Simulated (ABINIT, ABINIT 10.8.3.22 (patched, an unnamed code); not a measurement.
# Diamond (Fd-3m, 2 atoms a cell): G0W0 with ABINIT, start to end

Aim: the G0W0 gap of Diamond (Fd-3m, 2 atoms a cell) on LDA, step by step.

Main program and level: ABINIT 10.8.3.22 (patched build); LDA and many-body steps on it, plane waves.

**The experiments to reproduce.**

- Gap 5.5 eV: band gap, experimental literature value; bulk crystal (quoted in “Fermi level pinning by defects can explain the large reported carbon 1s binding energy variations in diamond”, 2019, arxiv:1902.02958).

- Gap 5.47 eV: experimental band gap used as input; bulk crystal (quoted in “Enhanced Electron Emission Performance and Air‐Surface Stability in ScO‐Terminated Diamond for Thermionic Energy Converters”, 2024, pmc:11600692).

## Step 1: The starting structure

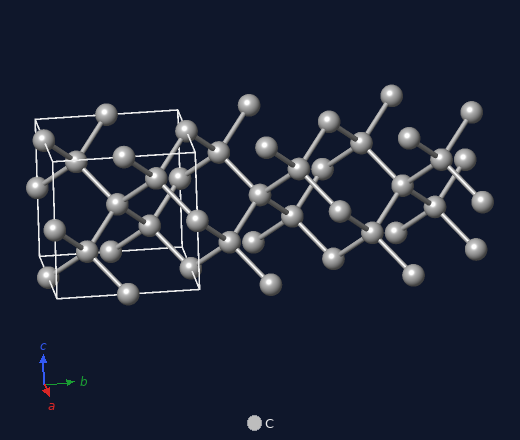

The starting structure, seen slightly off an axis (carbon light grey). 1×3×1 cells are drawn. This picture shows the conventional cell, with its axes. Some periodic images of atoms are drawn too.

The cell and positions come from the Crystallography Open Database and are kept as given unless a step says otherwise.

## Step 2: Ground state

This step: ABINIT 10.8.3.22 (patched build); DFT, LDA, plane waves, norm-conserving pseudopotentials.

The ground-state density comes first.

Input file run.abi:

```
acell 3*1.0 Angstrom
rprim 
  -0.000000000000 1.783370000000 1.783370000000
  1.783370000000 -0.000000000000 1.783370000000
  1.783370000000 1.783370000000 0.000000000000
ntypat 1
znucl 6
natom 2
typat 1 1
xred 
  -0.000000000000 0.000000000000 0.000000000000
  0.250000000000 0.250000000000 0.250000000000
pp_dirpath "pseudos"
pseudos "C.upf"
ecut 37
ngkpt 10 10 10
nshiftk 1
shiftk 0 0 0
kptopt 1
chksymbreak 0
nband 9
occopt 1
tolvrs 1e-10
nstep 60
prtwf 0
optforces 0
optstress 0
indata_prefix "in"
outdata_prefix "out"
tmpdata_prefix "tmp"
```

Run with:

```
> abinit run.abi > log
```

Numbers of over 12 decimals in the logs are rounded to 6 here.

What it wrote:

```text
.Version 10.8.3.22 of ABINIT. v10.8.2 released Aug 2026.

 Symmetries : space group Fd -3 m (#227); Bravais cF (face-center cubic)
================================================================================
 Values of the parameters that define the memory need of the present run
     intxc =       0    ionmov =       0      iscf =       7    lmnmax =       4
     lnmax =       4     mgfft =      30  mpssoang =       2    mqgrid =    3001
     natom =       2  nloc_mem =       1    nspden =       1   nspinor =       1
    nsppol =       1      nsym =      48    n1xccc =    2501    ntypat =       1
    occopt =       1   xclevel =       1
-    mband =           9        mffmem =           1         mkmem =          47
       mpw =         845          nfft =       27000          nkpt =          47
================================================================================
  Rough estimation (10% accuracy) of disk space for files :
================================================================================

--------------------------------------------------------------------------------
------------- Echo of variables that govern the present computation ------------
--------------------------------------------------------------------------------
 -outvars: echo values of preprocessed input variables --------
            acell      1.8897261259E+00  1.8897261259E+00  1.8897261259E+00 Bohr

      chksymbreak           0
             ecut      3.70000000E+01 Hartree
-          fftalg         112

              ixc       -1012
              kpt      0.00000000E+00  0.00000000E+00  0.00000000E+00
                       1.00000000E-01  0.00000000E+00  0.00000000E+00
                       2.00000000E-01  0.00000000E+00  0.00000000E+00
                       3.00000000E-01  0.00000000E+00  0.00000000E+00
                       4.00000000E-01  0.00000000E+00  0.00000000E+00
                       5.00000000E-01  0.00000000E+00  0.00000000E+00
                       1.00000000E-01  1.00000000E-01  0.00000000E+00
                       2.00000000E-01  1.00000000E-01  0.00000000E+00
                       3.00000000E-01  1.00000000E-01  0.00000000E+00
   [... 36 further rows ...]
                      -3.00000000E-01  4.00000000E-01  2.00000000E-01
                      -3.00000000E-01  5.00000000E-01  2.00000000E-01
         kptrlatt       10    0    0      0   10    0      0    0   10
          kptrlen      4.76601409E+01
P           mkmem          47
            natom           2
            nband           9
            ngfft          30      30      30
             nkpt          47
            nstep          60
             nsym          48
           ntypat           1
              occ      2.000000  2.000000  2.000000  2.000000  0.000000  0.000000
[...]
optforces           0
        optstress           0
            prtwf           0
            rprim     -0.0000000000E+00  1.7833700000E+00  1.7833700000E+00
[...]
spgroup         227

           tolvrs      1.00000000E-10

             xred      0.0000000000E+00  0.0000000000E+00  0.0000000000E+00
[...]
znucl        6.00000

================================================================================

 chkinp: Checking input parameters for consistency.

================================================================================
== DATASET  1 ==================================================================
-   mpi_nproc: 1, omp_nthreads: -1 (-1 if OMP is not activated)

--- !DatasetInfo
iteration_state: {dtset: 1, }
dimensions: {natom: 2, nkpt: 47, mband: 9, nsppol: 1, nspinor: 1, nspden: 1, mpw: 845, }
cutoff_energies: {ecut:  37.0, pawecutdg:  -1.0, }
electrons: {nelect:   8.00000000E+00, charge:   0.00000000E+00, occopt:   1.00000000E+00, tsmear:   1.00000000E-02, }

 Real(R)+Recip(G) space primitive vectors, cartesian coordinates (Bohr,Bohr^-1):
 R(1)=  0.0000000  3.3700809  3.3700809  G(1)= -0.1483644  0.1483644  0.1483644
 R(2)=  3.3700809  0.0000000  3.3700809  G(2)=  0.1483644 -0.1483644  0.1483644
 R(3)=  3.3700809  3.3700809  0.0000000  G(3)=  0.1483644  0.1483644 -0.1483644
 Unit cell volume ucvol=  7.6551017E+01 bohr^3
 Angles (23,13,12)=  6.00000000E+01  6.00000000E+01  6.00000000E+01 degrees

 getcut: wavevector=  0.0000  0.0000  0.0000  ngfft=  30  30  30
         ecut(hartree)=     37.000   => boxcut(ratio)=   2.30135

 getcut : COMMENT -
  Note that boxcut > 2.2 ; recall that boxcut=Gcut(box)/Gcut(sphere) = 2
  is sufficient for exact treatment of convolution.
  Such a large boxcut is a waste : you could raise ecut
  e.g. ecut=   48.989798 Hartrees makes boxcut=2

--- Pseudopotential description ------------------------------------------------
- C Generated using ONCVPSP code by D. R. Hamann
-  6.00000   4.00000  180309                  znucl, zion, pspdat
12 -1012 1 -1 1234                            pspcod,pspxc,lmax,lloc,mmax
     nproj     2     2
  pspatm : epsatm=    4.35103003
         --- l  ekb(1:nproj) -->
[...]
1   -4.185684   -0.892924
 pspatm: atomic psp has been read  and splines computed

   6.96164805E+01                                ecore*ucvol(ha*bohr**3)
--------------------------------------------------------------------------------

_setup2: Arith. and geom. avg. npw (full set) are     822.485     822.457

================================================================================

--- !BeginCycle
iteration_state: {dtset: 1, }
solver: {iscf: 7, nstep: 60, nline: 4, wfoptalg: 0, }
tolerances: {tolvrs: 1.00E-10, }

     iter   Etot(hartree)      deltaE(h)  residm     vres2
 ETOT  1  -12.045968769782    -1.205E+01 1.523E-01 7.209E+01
 ETOT  2  -12.063805947232    -1.784E-02 6.665E-03 2.061E-01
 ETOT  3  -12.063825716639    -1.977E-05 3.224E-03 6.572E-03
 ETOT  4  -12.063826148751    -4.321E-07 1.602E-03 5.775E-06
 ETOT  5  -12.063826149108    -3.574E-10 1.268E-03 5.807E-09
 ETOT  6  -12.063826149108     1.013E-13 1.212E-03 4.572E-11

 At SCF step    6       vres2   =  4.57E-11 < tolvrs=  1.00E-10 =>converged.

--- !ResultsGS
iteration_state: {dtset: 1, }
comment   : Summary of ground state results
lattice_vectors:
- [ -0.0000000,   3.3700809,   3.3700809, ]
- [  3.3700809,  -0.0000000,   3.3700809, ]
- [  3.3700809,   3.3700809,   0.0000000, ]
lattice_lengths: [   4.76601,    4.76601,    4.76601, ]
lattice_angles: [ 60.000,  60.000,  60.000, ] # degrees, (23, 13, 12)
lattice_volume:   7.6551017E+01
convergence: {deltae:  1.013E-13, res2:  4.572E-11, residm:  1.212E-03, diffor:  0.000E+00, }
etotal    :  -1.20638261E+01
entropy   :   0.00000000E+00
fermie    :   3.68790911E-01
cartesian_stress_tensor: null
pressure_GPa: null
xred      :
- [  0.0000E+00,   0.0000E+00,   0.0000E+00,  C]
- [  2.5000E-01,   2.5000E-01,   2.5000E-01,  C]
cartesian_forces: null
force_length_stats: {min: null, max: null, mean: null, }

 Integrated electronic density in atomic spheres:
 ------------------------------------------------
 Atom  Sphere_radius  Integrated_density
    1        2.00000          4.69161343
    2        2.00000          4.65376417
================================================================================

 ----iterations are completed or convergence reached----

 Mean square residual over all n,k,spin=   61.993E-07; max=  12.116E-04
 reduced coordinates (array xred) for    2 atoms
       0.000000000000      0.000000000000      0.000000000000
       0.250000000000      0.250000000000      0.250000000000
 rms dE/dt=  0.0000E+00; max dE/dt=  0.0000E+00; dE/dt below (all hartree)
    1       0.000000000000      0.000000000000      0.000000000000
    2       0.000000000000      0.000000000000      0.000000000000

 cartesian coordinates (angstrom) at end:
    1      0.000000     0.000000     0.000000
    2      0.891685     0.891685     0.891685
 length scales=  1.889726125908  1.889726125908  1.889726125908 bohr
              =  1.000000000000  1.000000000000  1.000000000000 angstroms
 prteigrs : about to open file out_EIG
 Fermi (or HOMO) energy (hartree) =   0.36879   Average Vxc (hartree)=  -0.50413
 Eigenvalues (hartree) for nkpt=  47  k points:
 kpt#   1, nband=  9, wtk=  0.00100, kpt=  0.0000  0.0000  0.0000 (reduced coord)
  -0.41574    0.36879    0.36879    0.36879    0.57315    0.57315    0.57315    0.86555
   1.06680
 prteigrs : prtvol=0 or 1, do not print more k-points.

--- !EnergyTerms
iteration_state     : {dtset: 1, }
comment             : Components of total free energy in Hartree
kinetic             :  8.52275355347911E+00
hartree             :  9.56771026470832E-01
xc                  : -4.33221440732825E+00
Ewald energy        : -1.27873442426994E+01
psp_core            :  9.09412870299240E-01
local_psp           : -4.68051972096022E+00
non_local_psp       : -6.52685228369419E-01
total_energy        : -1.20638261491081E+01
total_energy_eV     : -3.28273432947746E+02
band_energy         :  3.27132636195772E-01

== END DATASET(S) ==============================================================
================================================================================

 -outvars: echo values of variables after computation  --------
           etotal     -1.2063826149E+01
            nband           9
             nkpt          47
          spgroup         227
 [... the other variables as echoed above ...]

 Calculation completed.
```

Run time: 5.9 s. Hardware: 1 MPI rank of Arm Neoverse V2, shared host; peak memory 0.06 GiB.

Numbers from this step:

- total energy: -328.2734 eV
- gap: 4.179 eV
- k of the valence top: 0, 0, 0
- k of the conduction bottom: 0.4, 0.4, 0
- least direct gap: 5.561 eV

The gap is indirect, with the least direct gap 1.38 eV higher.

## Step 3: Bands along the symmetry lines

The cheap functional maps the bands first; the places of the edges decide which points the dearer methods must see.

Input file run.abi:

```
acell 3*1.0 Angstrom
rprim 
  -0.000000000000 1.783370000000 1.783370000000
  1.783370000000 -0.000000000000 1.783370000000
  1.783370000000 1.783370000000 0.000000000000
ntypat 1
znucl 6
natom 2
typat 1 1
xred 
  -0.000000000000 0.000000000000 0.000000000000
  0.250000000000 0.250000000000 0.250000000000
pp_dirpath "pseudos"
pseudos "C.upf"
ecut 37
iscf -2
irdden 1
kptopt 0
nkpt 50
kpt 
  0.00000000 0.00000000 0.00000000
  0.06250000 0.00000000 0.06250000
  0.12500000 0.00000000 0.12500000
  0.18750000 0.00000000 0.18750000
  0.25000000 0.00000000 0.25000000
  0.31250000 0.00000000 0.31250000
  0.37500000 0.00000000 0.37500000
  0.43750000 0.00000000 0.43750000
  0.50000000 0.00000000 0.50000000
  0.51562500 0.03125000 0.51562500
  0.53125000 0.06250000 0.53125000
  0.54687500 0.09375000 0.54687500
  0.56250000 0.12500000 0.56250000
  0.57812500 0.15625000 0.57812500
  0.59375000 0.18750000 0.59375000
  0.60937500 0.21875000 0.60937500
  0.62500000 0.25000000 0.62500000
  0.37500000 0.37500000 0.75000000
  0.32812500 0.32812500 0.65625000
  0.28125000 0.28125000 0.56250000
  0.23437500 0.23437500 0.46875000
  0.18750000 0.18750000 0.37500000
  0.14062500 0.14062500 0.28125000
  0.09375000 0.09375000 0.18750000
  0.04687500 0.04687500 0.09375000
  0.00000000 0.00000000 0.00000000
  0.06250000 0.06250000 0.06250000
  0.12500000 0.12500000 0.12500000
  0.18750000 0.18750000 0.18750000
  0.25000000 0.25000000 0.25000000
  0.31250000 0.31250000 0.31250000
  0.37500000 0.37500000 0.37500000
  0.43750000 0.43750000 0.43750000
  0.50000000 0.50000000 0.50000000
  0.50000000 0.46875000 0.53125000
  0.50000000 0.43750000 0.56250000
  0.50000000 0.40625000 0.59375000
  0.50000000 0.37500000 0.62500000
  0.50000000 0.34375000 0.65625000
  0.50000000 0.31250000 0.68750000
  0.50000000 0.28125000 0.71875000
  0.50000000 0.25000000 0.75000000
  0.50000000 0.21875000 0.71875000
  0.50000000 0.18750000 0.68750000
  0.50000000 0.15625000 0.65625000
  0.50000000 0.12500000 0.62500000
  0.50000000 0.09375000 0.59375000
  0.50000000 0.06250000 0.56250000
  0.50000000 0.03125000 0.53125000
  0.50000000 0.00000000 0.50000000
istwfk *1
nband 11
nbdbuf 2
tolwfr 1e-08
nstep 40
prtwf 0
prtvol 0
indata_prefix "in"
outdata_prefix "out"
tmpdata_prefix "tmp"
```

Run with:

```
> abinit run.abi > log
```

What it wrote:

```text
.Version 10.8.3.22 of ABINIT. v10.8.2 released Aug 2026.

 Symmetries : space group Fd -3 m (#227); Bravais cF (face-center cubic)
[... echo of the input left out ...]
== DATASET  1 ==================================================================
-   mpi_nproc: 1, omp_nthreads: -1 (-1 if OMP is not activated)

--- !DatasetInfo
iteration_state: {dtset: 1, }
dimensions: {natom: 2, nkpt: 50, mband: 11, nsppol: 1, nspinor: 1, nspden: 1, mpw: 869, }
cutoff_energies: {ecut:  37.0, pawecutdg:  -1.0, }
electrons: {nelect:   8.00000000E+00, charge:   0.00000000E+00, occopt:   1.00000000E+00, tsmear:   1.00000000E-02, }

 Real(R)+Recip(G) space primitive vectors, cartesian coordinates (Bohr,Bohr^-1):
 R(1)=  0.0000000  3.3700809  3.3700809  G(1)= -0.1483644  0.1483644  0.1483644
 R(2)=  3.3700809  0.0000000  3.3700809  G(2)=  0.1483644 -0.1483644  0.1483644
 R(3)=  3.3700809  3.3700809  0.0000000  G(3)=  0.1483644  0.1483644 -0.1483644
 Unit cell volume ucvol=  7.6551017E+01 bohr^3
 Angles (23,13,12)=  6.00000000E+01  6.00000000E+01  6.00000000E+01 degrees

 getcut: wavevector=  0.0000  0.0000  0.0000  ngfft=  30  30  30
         ecut(hartree)=     37.000   => boxcut(ratio)=   2.30135

 getcut : COMMENT -
  Note that boxcut > 2.2 ; recall that boxcut=Gcut(box)/Gcut(sphere) = 2
  is sufficient for exact treatment of convolution.
  Such a large boxcut is a waste : you could raise ecut
  e.g. ecut=   48.989798 Hartrees makes boxcut=2

--- Pseudopotential description ------------------------------------------------
- C Generated using ONCVPSP code by D. R. Hamann
-  6.00000   4.00000  180309                  znucl, zion, pspdat
12 -1012 1 -1 1234                            pspcod,pspxc,lmax,lloc,mmax
     nproj     2     2
  pspatm : epsatm=    4.35103003
         --- l  ekb(1:nproj) -->
             0    6.431505    0.400560
             1   -4.185684   -0.892924
 pspatm: atomic psp has been read  and splines computed

--------------------------------------------------------------------------------

================================================================================
 prteigrs : about to open file out_EIG
 Non-SCF case, kpt    1 (  0.00000  0.00000  0.00000), residuals and eigenvalues=
  1.01E-09  2.01E-09  2.78E-09  1.61E-09  3.91E-09  4.62E-09  7.77E-09  5.68E-09
  2.62E-09  8.21E-05  5.47E-04
 -4.1574E-01  3.6879E-01  3.6879E-01  3.6879E-01  5.7315E-01  5.7315E-01
  5.7315E-01  8.6555E-01  1.0668E+00  1.3609E+00  1.3699E+00
 Non-SCF case, kpt    2 (  0.06250  0.00000  0.06250), residuals and eigenvalues=
  7.07E-10  1.03E-09  7.31E-09  2.43E-09  1.46E-09  7.74E-09  2.12E-09  3.46E-09
[...]
-4.1044E-01  3.4838E-01  3.4838E-01  3.5638E-01  5.6912E-01  5.9797E-01
  5.9797E-01  8.6808E-01  1.0758E+00  1.2349E+00  1.3772E+00
 Non-SCF case, kpt    3 (  0.12500  0.00000  0.12500), residuals and eigenvalues=
  6.87E-09  1.20E-09  6.56E-09  4.02E-09  1.91E-09  4.38E-09  4.97E-09  4.40E-09
[...]
-3.9460E-01  3.0522E-01  3.0522E-01  3.2169E-01  5.5851E-01  6.5418E-01
  6.5418E-01  8.6174E-01  1.1003E+00  1.1337E+00  1.3876E+00
[...]
Non-SCF case, kpt   49 (  0.50000  0.03125  0.53125), residuals and eigenvalues=
[...]
-9.4673E-02 -9.4673E-02  1.3364E-01  1.3364E-01  5.4914E-01  5.4914E-01
  9.7696E-01  9.7696E-01  1.2075E+00  1.2075E+00  1.5512E+00
 Non-SCF case, kpt   50 (  0.50000  0.00000  0.50000), residuals and eigenvalues=
[...]
-9.5552E-02 -9.5552E-02  1.3663E-01  1.3663E-01  5.4369E-01  5.4369E-01
  9.7942E-01  9.7942E-01  1.2106E+00  1.2106E+00  1.5571E+00

--- !ResultsGS
iteration_state: {dtset: 1, }
comment   : Summary of ground state results
lattice_vectors:
- [ -0.0000000,   3.3700809,   3.3700809, ]
- [  3.3700809,  -0.0000000,   3.3700809, ]
- [  3.3700809,   3.3700809,   0.0000000, ]
lattice_lengths: [   4.76601,    4.76601,    4.76601, ]
lattice_angles: [ 60.000,  60.000,  60.000, ] # degrees, (23, 13, 12)
lattice_volume:   7.6551017E+01
convergence: {deltae:  0.000E+00, res2:  0.000E+00, residm:  9.912E-09, diffor:  0.000E+00, }
etotal    :  -1.20638261E+01
entropy   :   0.00000000E+00
fermie    :   3.68790911E-01
cartesian_stress_tensor: null
pressure_GPa: null
xred      :
- [  0.0000E+00,   0.0000E+00,   0.0000E+00,  C]
- [  2.5000E-01,   2.5000E-01,   2.5000E-01,  C]
cartesian_forces: null
force_length_stats: {min: null, max: null, mean: null, }

 Integrated electronic density in atomic spheres:
 ------------------------------------------------
 Atom  Sphere_radius  Integrated_density
[...]
================================================================================

 ----iterations are completed or convergence reached----

 Mean square residual over all n,k,spin=   37.366E-10; max=  99.124E-10
 reduced coordinates (array xred) for    2 atoms
[...]
cartesian coordinates (angstrom) at end:
    1      0.000000     0.000000     0.000000
    2      0.891685     0.891685     0.891685
 length scales=  1.889726125908  1.889726125908  1.889726125908 bohr
              =  1.000000000000  1.000000000000  1.000000000000 angstroms
 prteigrs : about to open file out_EIG
 Eigenvalues (hartree) for nkpt=  50  k points:
 kpt#   1, nband= 11, wtk=  1.00000, kpt=  0.0000  0.0000  0.0000 (reduced coord)
[...]
kpt#   2, nband= 11, wtk=  1.00000, kpt=  0.0625  0.0000  0.0625 (reduced coord)
[...]
kpt#   3, nband= 11, wtk=  1.00000, kpt=  0.1250  0.0000  0.1250 (reduced coord)
[...]
kpt#  49, nband= 11, wtk=  1.00000, kpt=  0.5000  0.0313  0.5313 (reduced coord)
  -0.09467   -0.09467    0.13364    0.13364    0.54914    0.54914    0.97696    0.97696
   1.20749    1.20749    1.55122
 kpt#  50, nband= 11, wtk=  1.00000, kpt=  0.5000  0.0000  0.5000 (reduced coord)
  -0.09555   -0.09555    0.13663    0.13663    0.54369    0.54369    0.97942    0.97942
   1.21064    1.21064    1.55712

== END DATASET(S) ==============================================================
================================================================================

 -outvars: echo values of variables after computation  --------
            nband          11
             nkpt          50
          spgroup         227
 [... the other variables as echoed above ...]

 Calculation completed.
```

Elapsed: 4.3 s, on 1 MPI rank; peak memory 0.06 GiB.

This step gave:

- gap: 4.142 eV
- k of the valence top: 0, 0, 0
- k of the conduction bottom: 0.375, 0, 0.375
- least direct gap: 5.561 eV

The gap is 4.142 eV, −0.036 eV from the run before at this level.

Electronic bands along the path, in eV, zero at the top of the highest filled band; v1 is the highest filled band, c1 the lowest empty one:

```csv
point,v4,v3,v2,v1,c1,c2,c3,c4
Γ,-21.35,0.00,0.00,0.00,5.56,5.56,5.56,13.52
X,-12.64,-12.64,-6.32,-6.32,4.76,4.76,16.62,16.62
U,-12.79,-11.61,-9.38,-5.38,5.67,10.70,14.24,15.52
jump to K,-12.79,-11.61,-9.38,-5.38,5.67,10.70,14.24,15.52
Γ,-21.35,0.00,0.00,0.00,5.56,5.56,5.56,13.52
L,-15.51,-13.39,-2.81,-2.81,8.43,8.43,9.04,15.40
W,-11.80,-11.80,-8.38,-8.38,10.50,10.50,12.35,12.35
X,-12.64,-12.64,-6.32,-6.32,4.76,4.76,16.62,16.62
```

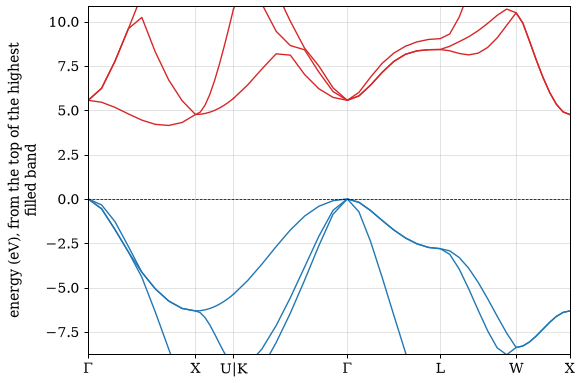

Electronic bands along the path; lines of filled and empty bands in two colours.

[end of part 1 of 2]

[Paths, hosts, dates, memory and timing lines, banners, echoed tables and standing remarks are left out of the program output.]

[Logs are printed without paths, hosts, clocks, repeated set-up lines and the standing remarks that a program may print on its own settings, such as how far it seeks lower states.]

[Runs of the session that timed out or met a known fault of the program may be left out.]

[Hosts, paths, dates, database ids (printed as entryN), source tags and the programs' standing remarks are cut or masked in the printed files.]

[G0W0 gaps are taken among the corrected bands and points alone; a level outside them can change the order at an edge.]

[Where the unnamed code stands beside ABINIT at settings called matched, ABINIT's density can come from a denser mesh and the files from another edition; pairs whose starting gaps differed by over 0.03 eV were left out, so agreement reads better than it is.]
